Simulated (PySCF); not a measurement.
**Sulfuryl fluoride (SO2F2): core binding energies at several levels of theory**

How much do the core binding energies of Sulfuryl fluoride (SO2F2) (`O=S(=O)(F)F`) depend on the level of theory, and what does each level cost?

Computed with PySCF 2.14.0, with density-fitted response routines of our own, on a single molecule in the gas phase. Atoms count from 0, in the outputs and in this text.

**Experimental background.**

From Avanzino, Jolly, Lazarus, Perry, Rietz, Schaaf, An X-ray photoelectron spectroscopic study of some isoelectronic compounds, LBL-3502 (Inorg. Chem. 1975), for the gas: O1s binding energy of O0 540.3 eV; F1s binding energy of F3 695.4 eV.

The results are compared with them further down.

### 1 Starting geometry

5 atoms, charge 0, multiplicity 1; geometry from: GFN2-xTB. The atoms were then displaced at random by about 0.01 Å, so the start is not that level's minimum.

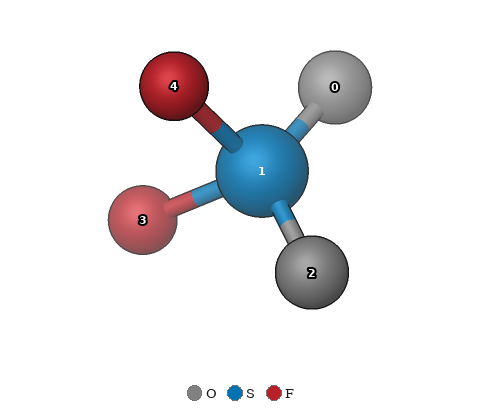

As it starts; oxygen grey, sulfur blue, fluorine red, atoms numbered.

### 2 Geometry optimisation at PBE0-D3(BJ)/def2-SVP

The job: settings as JSON, then the geometry in Å.

```
{"job": {"xc": "PBE0", "basis": "def2-SVP", "d3": "d3bj", "grid": 1, "shake": 0.01, "kind": "geom"}, "charge": 0, "multiplicity": 1}
O     -0.217900    -1.130410    -0.972470
S     -0.069570    -0.165390     0.040600
O     -0.380960    -0.379060     1.385370
F     -0.711080     1.213960    -0.416610
F      1.413080     0.426940    -0.074770
```

Run with:

```bash
> OMP_NUM_THREADS=1 python probes_run.py task.json out
```

One launch serves the whole session: the jobs run in the order shown.

Output:

```text
step   0  E = -747.36490128  max force = 0.042847
step   1  E = -747.35288390  max force = 0.084865
step   2  E = -747.36446529  max force = 0.050170
step   3  E = -747.36734833  max force = 0.007339
step   4  E = -747.36757408  max force = 0.001890
step   5  E = -747.36760128  max force = 0.000504
step   6  E = -747.36760177  max force = 0.000199
optimisation converged
```

Wall time 7.9 s (1 thread of Intel Xeon 6975P-C, shared host); peak memory 0.33 GiB.

Along the way: (the energy doesn't fall at every step)

| step | energy from step 0 (eV) | largest force component (eV/Å) |
| --- | --- | --- |
| 0 | 0.0000 | 2.2033 |
| 1 | 0.3270 | 4.3639 |
| 2 | 0.0119 | 2.5798 |
| 3 | -0.0666 | 0.3774 |
| 4 | -0.0727 | 0.0972 |
| 5 | -0.0735 | 0.0259 |
| 6 | -0.0735 | 0.0102 |

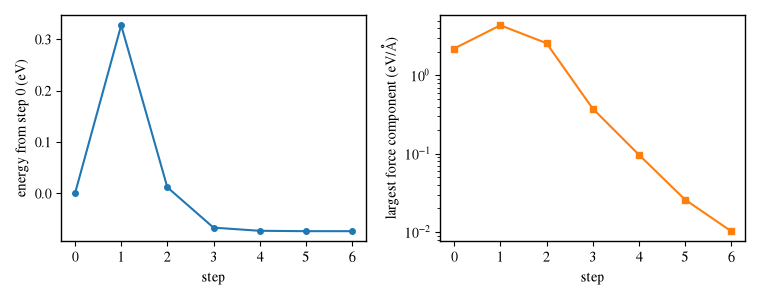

Energy and largest force along the relaxation.

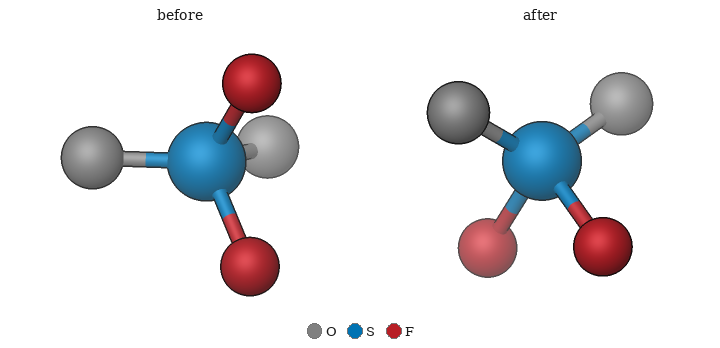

The geometry before (left) and after (right).

Close pairs (by a distance rule), those that changed most:

| bond | before (Å) | after (Å) | change (Å) |
| --- | --- | --- | --- |
| S1–O2 | 1.397 | 1.424 | +0.027 |
| S1–F4 | 1.601 | 1.576 | -0.025 |
| O0–S1 | 1.407 | 1.424 | +0.017 |
| S1–F3 | 1.588 | 1.576 | -0.013 |

The final coordinates are the input of the step that follows.

| at the end point | value |
| --- | --- |
| point group (found at 0.08 Å tolerance) | C2v |
| rotational constants (GHz, main isotopes) | 4.929, 4.866, 4.844 |
| dipole moment (D) | 0.78 |

### 3 X-ray photoelectron lines: SCAN, X2C

The job: settings as JSON, then the geometry in Å.

```
{"job": {"kind": "xps"}, "charge": 0, "multiplicity": 1}
O      0.888682    -0.628035    -1.060122
S      0.149425    -0.085218     0.029165
O      0.519555    -0.150889     1.402767
F     -1.338066    -0.587779    -0.101419
F     -0.188644     1.416057    -0.309418
```

With the program's defaults for keys left out, this is: delta-SCF UKS SCAN, pcX-2 on the ionised atom, pcseg-1 elsewhere, spin-free X2C.

Output:

```text
ground state, core basis on atom 0 (O), 105 functions
  cycle   1  E = -749.10475477  |g| = 1.25e+00
  cycle   2  E = -747.86422944  |g| = 2.84e+00
  cycle   3  E = -749.34725101  |g| = 4.67e-01
  cycle   4  E = -749.38114586  |g| = 1.62e-01
  cycle   5  E = -749.38486376  |g| = 5.45e-02
  cycle   6  E = -749.38523496  |g| = 2.95e-02
  cycle   7  E = -749.38540433  |g| = 5.05e-03
  cycle   8  E = -749.38541047  |g| = 9.13e-04
  cycle   9  E = -749.38540698  |g| = 4.10e-04
  E(ground) = -749.40266696 Eh
hole in O 1s of atom 0
  cycle   1  E = -728.70340857  |g| = 2.22e+00
  cycle   2  E = -727.74452253  |g| = 2.49e+00
  cycle   3  E = -729.16816742  |g| = 9.51e-01
  cycle   4  E = -729.31315882  |g| = 7.30e-01
  cycle   5  E = -729.49238296  |g| = 2.61e-01
  cycle   6  E = -729.51363282  |g| = 9.87e-02
  cycle   7  E = -729.51675414  |g| = 2.06e-02
  cycle   8  E = -729.51691871  |g| = 4.18e-03
  cycle   9  E = -729.51692713  |g| = 1.19e-03
  cycle  10  E = -729.51693043  |g| = 1.24e-03
  cycle  11  E = -729.51693080  |g| = 4.83e-04
  E(ion) = -729.53800604 Eh   <S^2> = 0.7660   hole on atom = 1.000   binding energy = 540.545 eV
ground state, core basis on atom 1 (S), 116 functions
  cycle   1  E = -749.57140092  |g| = 4.34e-01
  cycle   2  E = -749.56023757  |g| = 2.85e-01
  cycle   3  E = -749.55341201  |g| = 3.35e-01
  cycle   4  E = -749.57410698  |g| = 6.05e-02
  cycle   5  E = -749.57474726  |g| = 1.16e-02
  cycle   6  E = -749.57476548  |g| = 5.61e-03
  cycle   7  E = -749.57476947  |g| = 1.57e-03
  cycle   8  E = -749.57476944  |g| = 2.76e-04
  E(ground) = -749.57605578 Eh
hole in S 1s of atom 1
  cycle   1  E = -657.02503773  |g| = 5.08e+00
  cycle   2  E = -656.05420810  |g| = 3.06e+00
  cycle   3  E = -656.10767858  |g| = 2.25e+00
  cycle   4  E = -658.09377415  |g| = 4.84e-01
  cycle   5  E = -658.08751032  |g| = 4.94e-01
  cycle   6  E = -658.17474729  |g| = 1.10e-01
  cycle   7  E = -658.17880848  |g| = 1.59e-02
  cycle   8  E = -658.17889762  |g| = 2.15e-03
  cycle   9  E = -658.17889385  |g| = 2.82e-03
  cycle  10  E = -658.17889680  |g| = 1.06e-03
  cycle  11  E = -658.17889819  |g| = 7.93e-04
  cycle  12  E = -658.17889829  |g| = 2.30e-04
  E(ion) = -658.17655723 Eh   <S^2> = 0.7522   hole on atom = 1.000   binding energy = 2487.107 eV
hole in S 2p of atom 1
  cycle   1  E = -742.61337766  |g| = 1.56e+00
  cycle   2  E = -741.64508982  |g| = 2.19e+00
  cycle   3  E = -742.74878677  |g| = 8.46e-01
  cycle   4  E = -742.98062571  |g| = 2.89e-01
  cycle   5  E = -742.99863512  |g| = 1.94e-01
  cycle   6  E = -743.01177728  |g| = 2.00e-02
  cycle   7  E = -743.01189503  |g| = 7.72e-03
  cycle   8  E = -743.01190429  |g| = 6.09e-03
  cycle   9  E = -743.01192008  |g| = 1.81e-03
  cycle  10  E = -743.01192082  |g| = 5.65e-04
  cycle  11  E = -743.01192151  |g| = 5.69e-04
  cycle  12  E = -743.01192154  |g| = 1.17e-04
  E(ion) = -743.02290574 Eh   <S^2> = 0.7535   hole on atom = 1.002   binding energy = 178.320 eV
  2p3/2 = 178.056 eV   2p1/2 = 179.302 eV
ground state, core basis on atom 3 (F), 105 functions
  cycle   1  E = -749.39535889  |g| = 1.50e-01
  cycle   2  E = -749.38926146  |g| = 2.07e-01
  cycle   3  E = -749.39621366  |g| = 7.13e-02
  cycle   4  E = -749.39703900  |g| = 2.39e-02
  cycle   5  E = -749.39713700  |g| = 3.95e-03
  cycle   6  E = -749.39713903  |g| = 1.12e-03
  cycle   7  E = -749.39713894  |g| = 5.02e-04
  cycle   8  E = -749.39713841  |g| = 1.28e-04
  E(ground) = -749.42099970 Eh
hole in F 1s of atom 3
  cycle   1  E = -722.94756962  |g| = 2.59e+00
  cycle   2  E = -722.54252234  |g| = 2.35e+00
  cycle   3  E = -723.51785912  |g| = 9.22e-01
  cycle   4  E = -723.68390256  |g| = 6.58e-01
  cycle   5  E = -723.83863144  |g| = 1.56e-01
  cycle   6  E = -723.84548680  |g| = 6.89e-02
  cycle   7  E = -723.84707322  |g| = 8.69e-03
  cycle   8  E = -723.84710027  |g| = 3.68e-03
  cycle   9  E = -723.84709875  |g| = 4.86e-03
  cycle  10  E = -723.84710668  |g| = 4.75e-04
  E(ion) = -723.87725352 Eh   <S^2> = 0.7586   hole on atom = 1.000   binding energy = 695.081 eV
```

Wall time 6 s (1 thread of Intel Xeon 6975P-C, shared host); peak memory 0.35 GiB.

The holes in one table. −ε is the ground-state orbital energy:

| hole | stands for | environment | ΔSCF (eV; 2p as the shell's mean) | −ε (eV) | ⟨S²⟩ | measured (eV) |
| --- | --- | --- | --- | --- | --- | --- |
| O1s on O0 | O0, O2 | S=O oxygen | 540.54 | 518.7 | 0.766 | 540.30 |
| S1s on S1 | S1 | sulfonyl sulfur | 2487.11 | 2423.4 | 0.752 | – |
| S2p on S1 | S1 | sulfonyl sulfur | 178.47 | 165.7 | 0.754 | – |
| F1s on F3 | F3, F4 | fluorine bonded to S | 695.08 | 669.3 | 0.759 | 695.40 |

Measured: gas; Avanzino, Jolly, Lazarus, Perry, Rietz, Schaaf, An X-ray photoelectron spectroscopic study of some isoelectronic compounds, LBL-3502 (Inorg. Chem. 1975).

Each hole run stands for the others of its class of like atoms.

With the spin-orbit splitting: S1 2p3/2 178.06, 2p1/2 179.30 eV. The table gives each 2p level as the mean over the whole 2p shell (two parts 2p3/2, one part 2p1/2), which differs a little from the single hole in the log.

### 4 Core holes by ΔSCF: r2SCAN, X2C

Settings changed since step 3:

```diff
@@ -1,2 +1,2 @@
-{"job": {"kind": "xps"}, "charge": 0, "multiplicity": 1}
+{"job": {"kind": "xps", "xc": "r2SCAN"}, "charge": 0, "multiplicity": 1}
 O      0.888682    -0.628035    -1.060122
```

Level: delta-SCF UKS r2SCAN, pcX-2 on the ionised atom, pcseg-1 elsewhere, spin-free X2C.

Output:

```text
ground state, core basis on atom 0 (O), 105 functions
  cycle   1  E = -748.99929621  |g| = 1.23e+00
  cycle   2  E = -747.86429282  |g| = 2.71e+00
  cycle   3  E = -749.24198926  |g| = 4.30e-01
  cycle   4  E = -749.27163250  |g| = 1.45e-01
  cycle   5  E = -749.27475523  |g| = 4.15e-02
  cycle   6  E = -749.27496107  |g| = 2.48e-02
  cycle   7  E = -749.27508189  |g| = 3.46e-03
  cycle   8  E = -749.27508211  |g| = 3.67e-04
  E(ground) = -749.27752032 Eh
hole in O 1s of atom 0
  cycle   1  E = -728.60502027  |g| = 2.22e+00
  cycle   2  E = -727.60441637  |g| = 2.51e+00
  cycle   3  E = -729.07751015  |g| = 9.27e-01
  cycle   4  E = -729.20780337  |g| = 7.29e-01
  cycle   5  E = -729.39095969  |g| = 2.50e-01
  cycle   6  E = -729.41121445  |g| = 8.72e-02
  cycle   7  E = -729.41364522  |g| = 1.85e-02
  cycle   8  E = -729.41377227  |g| = 3.71e-03
  cycle   9  E = -729.41377841  |g| = 7.34e-04
  cycle  10  E = -729.41377737  |g| = 8.69e-04
  cycle  11  E = -729.41377788  |g| = 1.82e-04
  E(ion) = -729.41584178 Eh   <S^2> = 0.7619   hole on atom = 1.000   binding energy = 540.464 eV
ground state, core basis on atom 1 (S), 116 functions
  cycle   1  E = -749.44588687  |g| = 4.70e-01
  cycle   2  E = -749.42915874  |g| = 3.57e-01
  cycle   3  E = -749.43153199  |g| = 3.29e-01
  cycle   4  E = -749.45049644  |g| = 7.68e-02
  cycle   5  E = -749.45155361  |g| = 1.28e-02
  cycle   6  E = -749.45157192  |g| = 7.44e-03
  cycle   7  E = -749.45158329  |g| = 1.37e-03
  cycle   8  E = -749.45158163  |g| = 2.65e-04
  E(ground) = -749.45090124 Eh
hole in S 1s of atom 1
  cycle   1  E = -656.93202626  |g| = 5.09e+00
  cycle   2  E = -655.97144481  |g| = 3.06e+00
  cycle   3  E = -656.03184230  |g| = 2.24e+00
  cycle   4  E = -657.97921223  |g| = 5.14e-01
  cycle   5  E = -657.97326996  |g| = 5.23e-01
  cycle   6  E = -658.07269869  |g| = 1.02e-01
  cycle   7  E = -658.07621115  |g| = 1.58e-02
  cycle   8  E = -658.07628830  |g| = 3.08e-03
  cycle   9  E = -658.07628508  |g| = 4.10e-03
  cycle  10  E = -658.07629272  |g| = 2.69e-04
  E(ion) = -658.07648969 Eh   <S^2> = 0.7523   hole on atom = 1.000   binding energy = 2486.424 eV
hole in S 2p of atom 1
  cycle   1  E = -742.51084983  |g| = 1.54e+00
  cycle   2  E = -741.57348824  |g| = 2.15e+00
  cycle   3  E = -742.64481632  |g| = 8.39e-01
  cycle   4  E = -742.87268352  |g| = 2.92e-01
  cycle   5  E = -742.89241308  |g| = 1.88e-01
  cycle   6  E = -742.90477066  |g| = 2.04e-02
  cycle   7  E = -742.90492742  |g| = 2.33e-03
  cycle   8  E = -742.90492678  |g| = 2.24e-03
  cycle   9  E = -742.90492930  |g| = 5.83e-04
  cycle  10  E = -742.90492990  |g| = 1.43e-04
  E(ion) = -742.90426727 Eh   <S^2> = 0.7520   hole on atom = 1.001   binding energy = 178.143 eV
  2p3/2 = 177.828 eV   2p1/2 = 179.063 eV
ground state, core basis on atom 3 (F), 105 functions
  cycle   1  E = -749.29574739  |g| = 1.40e-01
  cycle   2  E = -749.29290769  |g| = 1.47e-01
  cycle   3  E = -749.29525908  |g| = 8.70e-02
  cycle   4  E = -749.29653650  |g| = 1.48e-02
  cycle   5  E = -749.29657183  |g| = 3.42e-03
  cycle   6  E = -749.29657441  |g| = 3.66e-04
  E(ground) = -749.29827801 Eh
hole in F 1s of atom 3
  cycle   1  E = -722.85145372  |g| = 2.59e+00
  cycle   2  E = -722.44568394  |g| = 2.37e+00
  cycle   3  E = -723.45029849  |g| = 8.92e-01
  cycle   4  E = -723.59454563  |g| = 6.57e-01
  cycle   5  E = -723.74894777  |g| = 1.56e-01
  cycle   6  E = -723.75640217  |g| = 5.90e-02
  cycle   7  E = -723.75756470  |g| = 8.87e-03
  cycle   8  E = -723.75759339  |g| = 3.98e-03
  cycle   9  E = -723.75759656  |g| = 2.69e-03
  cycle  10  E = -723.75759840  |g| = 2.96e-04
  E(ion) = -723.75950951 Eh   <S^2> = 0.7578   hole on atom = 1.000   binding energy = 694.945 eV
```

Wall time 5.7 s (1 thread of Intel Xeon 6975P-C, shared host); peak memory 0.35 GiB.

Binding energies by hole, beside the orbital energy of the ground state; the difference holds orbital relaxation and, for a density functional, its self-interaction error:

| hole | stands for | environment | ΔSCF (eV; 2p as the shell's mean) | −ε (eV) | ⟨S²⟩ | measured (eV) |
| --- | --- | --- | --- | --- | --- | --- |
| O1s on O0 | O0, O2 | S=O oxygen | 540.46 | 518.1 | 0.762 | 540.30 |
| S1s on S1 | S1 | sulfonyl sulfur | 2486.42 | 2424.8 | 0.752 | – |
| S2p on S1 | S1 | sulfonyl sulfur | 178.24 | 165.1 | 0.752 | – |
| F1s on F3 | F3, F4 | fluorine bonded to S | 694.95 | 669.4 | 0.758 | 695.40 |

Measured: gas; Avanzino, Jolly, Lazarus, Perry, Rietz, Schaaf, An X-ray photoelectron spectroscopic study of some isoelectronic compounds, LBL-3502 (Inorg. Chem. 1975).

Each hole run stands for the others of its class of like atoms.

With the spin-orbit splitting: S1 2p3/2 177.83, 2p1/2 179.06 eV. The table gives each 2p level as the mean over the whole 2p shell (two parts 2p3/2, one part 2p1/2), which differs a little from the single hole in the log.

### 5 Core-electron binding energies: B3LYP, X2C

Settings changed since step 4:

```diff
@@ -1,2 +1,2 @@
-{"job": {"kind": "xps", "xc": "r2SCAN"}, "charge": 0, "multiplicity": 1}
+{"job": {"kind": "xps", "xc": "B3LYP"}, "charge": 0, "multiplicity": 1}
 O      0.888682    -0.628035    -1.060122
```

With the program's defaults for keys left out, this is: delta-SCF UKS B3LYP, pcX-2 on the ionised atom, pcseg-1 elsewhere, spin-free X2C.

Output:

```text
ground state, core basis on atom 0 (O), 105 functions
  cycle   1  E = -749.17061751  |g| = 1.26e+00
  cycle   2  E = -748.35054890  |g| = 2.45e+00
  cycle   3  E = -749.44161939  |g| = 3.21e-01
  cycle   4  E = -749.45754924  |g| = 1.09e-01
  cycle   5  E = -749.45933974  |g| = 2.02e-02
  cycle   6  E = -749.45938695  |g| = 1.22e-02
  cycle   7  E = -749.45941475  |g| = 1.23e-03
  cycle   8  E = -749.45941605  |g| = 2.20e-04
  E(ground) = -749.45989598 Eh
hole in O 1s of atom 0
  cycle   1  E = -728.79250022  |g| = 2.23e+00
  cycle   2  E = -728.08804211  |g| = 2.39e+00
  cycle   3  E = -729.40808581  |g| = 7.29e-01
  cycle   4  E = -729.46628554  |g| = 5.98e-01
  cycle   5  E = -729.59398134  |g| = 1.48e-01
  cycle   6  E = -729.60083978  |g| = 5.13e-02
  cycle   7  E = -729.60165715  |g| = 9.27e-03
  cycle   8  E = -729.60169060  |g| = 1.41e-03
  cycle   9  E = -729.60169121  |g| = 3.19e-04
  E(ion) = -729.60215017 Eh   <S^2> = 0.7581   hole on atom = 1.000   binding energy = 540.357 eV
ground state, core basis on atom 1 (S), 116 functions
  cycle   1  E = -749.63267896  |g| = 2.81e-01
  cycle   2  E = -749.62479060  |g| = 2.74e-01
  cycle   3  E = -749.63447434  |g| = 1.23e-01
  cycle   4  E = -749.63695480  |g| = 3.65e-02
  cycle   5  E = -749.63717548  |g| = 9.24e-03
  cycle   6  E = -749.63718736  |g| = 2.17e-03
  cycle   7  E = -749.63718826  |g| = 6.66e-04
  cycle   8  E = -749.63718818  |g| = 4.13e-05
  E(ground) = -749.63727038 Eh
hole in S 1s of atom 1
  cycle   1  E = -657.15685038  |g| = 5.14e+00
  cycle   2  E = -656.50597001  |g| = 2.92e+00
  cycle   3  E = -656.77586461  |g| = 2.00e+00
  cycle   4  E = -658.23357055  |g| = 4.58e-01
  cycle   5  E = -658.26493303  |g| = 3.49e-01
  cycle   6  E = -658.30775155  |g| = 6.80e-02
  cycle   7  E = -658.30925985  |g| = 7.05e-03
  cycle   8  E = -658.30927505  |g| = 9.95e-04
  cycle   9  E = -658.30927567  |g| = 1.75e-03
  cycle  10  E = -658.30927654  |g| = 1.65e-04
  E(ion) = -658.30934815 Eh   <S^2> = 0.7517   hole on atom = 1.000   binding energy = 2485.159 eV
hole in S 2p of atom 1
  cycle   1  E = -742.69468889  |g| = 1.55e+00
  cycle   2  E = -741.99734117  |g| = 1.98e+00
  cycle   3  E = -742.90683494  |g| = 7.15e-01
  cycle   4  E = -743.07289589  |g| = 2.03e-01
  cycle   5  E = -743.08198882  |g| = 1.32e-01
  cycle   6  E = -743.08785807  |g| = 1.51e-02
  cycle   7  E = -743.08794452  |g| = 9.89e-04
  cycle   8  E = -743.08794451  |g| = 6.89e-04
  cycle   9  E = -743.08794512  |g| = 6.42e-04
  cycle  10  E = -743.08794472  |g| = 8.08e-05
  E(ion) = -743.08801288 Eh   <S^2> = 0.7520   hole on atom = 1.001   binding energy = 178.214 eV
  2p3/2 = 177.895 eV   2p1/2 = 179.126 eV
ground state, core basis on atom 3 (F), 105 functions
  cycle   1  E = -749.47899529  |g| = 9.85e-02
  cycle   2  E = -749.47766244  |g| = 1.09e-01
  cycle   3  E = -749.47929101  |g| = 4.40e-02
  cycle   4  E = -749.47960400  |g| = 8.34e-03
  cycle   5  E = -749.47961537  |g| = 2.60e-03
  cycle   6  E = -749.47961600  |g| = 2.50e-04
  E(ground) = -749.48039039 Eh
hole in F 1s of atom 3
  cycle   1  E = -723.03991203  |g| = 2.60e+00
  cycle   2  E = -722.81089501  |g| = 2.29e+00
  cycle   3  E = -723.76603375  |g| = 7.08e-01
  cycle   4  E = -723.83444135  |g| = 5.53e-01
  cycle   5  E = -723.94494405  |g| = 9.03e-02
  cycle   6  E = -723.94728929  |g| = 3.59e-02
  cycle   7  E = -723.94770427  |g| = 4.35e-03
  cycle   8  E = -723.94771192  |g| = 1.60e-03
  cycle   9  E = -723.94771309  |g| = 1.40e-03
  cycle  10  E = -723.94771364  |g| = 1.98e-04
  E(ion) = -723.94876380 Eh   <S^2> = 0.7558   hole on atom = 1.000   binding energy = 694.751 eV
```

Run time: 7.9 s. Hardware: 1 thread of Intel Xeon 6975P-C, shared host; peak memory 0.42 GiB.

Binding energies by hole, beside the orbital energy of the ground state; the difference holds orbital relaxation and, for a density functional, its self-interaction error:

| hole | stands for | environment | ΔSCF (eV; 2p as the shell's mean) | −ε (eV) | ⟨S²⟩ | measured (eV) |
| --- | --- | --- | --- | --- | --- | --- |
| O1s on O0 | O0, O2 | S=O oxygen | 540.36 | 523.0 | 0.758 | 540.30 |
| S1s on S1 | S1 | sulfonyl sulfur | 2485.16 | 2433.9 | 0.752 | – |
| S2p on S1 | S1 | sulfonyl sulfur | 178.31 | 168.2 | 0.752 | – |
| F1s on F3 | F3, F4 | fluorine bonded to S | 694.75 | 674.8 | 0.756 | 695.40 |

Measured: gas; Avanzino, Jolly, Lazarus, Perry, Rietz, Schaaf, An X-ray photoelectron spectroscopic study of some isoelectronic compounds, LBL-3502 (Inorg. Chem. 1975).

Each hole run stands for the others of its class of like atoms.

With the spin-orbit splitting: S1 2p3/2 177.89, 2p1/2 179.13 eV. The table gives each 2p level as the mean over the whole 2p shell (two parts 2p3/2, one part 2p1/2), which differs a little from the single hole in the log.

[end of part 1 of 4]
